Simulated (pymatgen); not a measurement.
# Powder pattern of BaGd₂ZnO₅

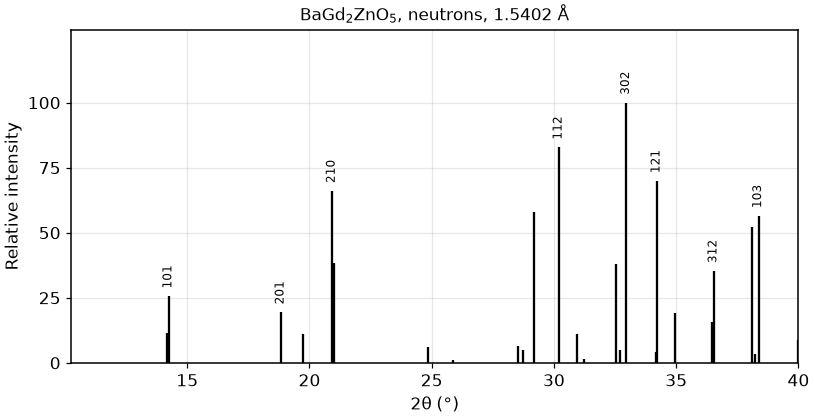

BaGd₂ZnO₅ in the orthorhombic space group Pnma, with a = 12.494 Å, b = 5.774 Å and c = 7.157 Å. The neutron powder pattern was calculated from the crystal structure from 1° to 40° for neutrons of 1.5402 Å (kinematic theory, the nuclei alone scatter, B factors of 0.7 to 1.6 Å²). Lines under 0.5 % of the strongest are left out.

The strongest line is (302) at 2θ = 32.97°, which by Bragg's law belongs to a spacing of 2.714 Å. The next strongest, (112) at 30.21°, reaches 83 % of it. The first line, (200) at 14.16°, comes from the widest-spaced planes that reflect noticeably, 6.247 Å apart.

The nine strongest lines:

| 2θ (°) | d (Å) | hkl | planes | relative intensity |
| --- | --- | --- | --- | --- |
| 20.93 | 4.240 | 210 | 4 | 66 |
| 20.98 | 4.229 | 111 | 8 | 38 |
| 29.20 | 3.055 | 311 | 8 | 58 |
| 30.21 | 2.955 | 112 | 8 | 83 |
| 32.56 | 2.747 | 410 | 4 | 38 |
| 32.97 | 2.714 | 302 | 4 | 100 |
| 34.21 | 2.618 | 121 | 8 | 70 |
| 38.10 | 2.359 | 501 | 4 | 52 |
| 38.37 | 2.343 | 103 | 4 | 56 |

Run time: 2.4 s on 1 thread of Arm Neoverse N1, shared host (pymatgen, neutron powder pattern, BaGd2ZnO5).
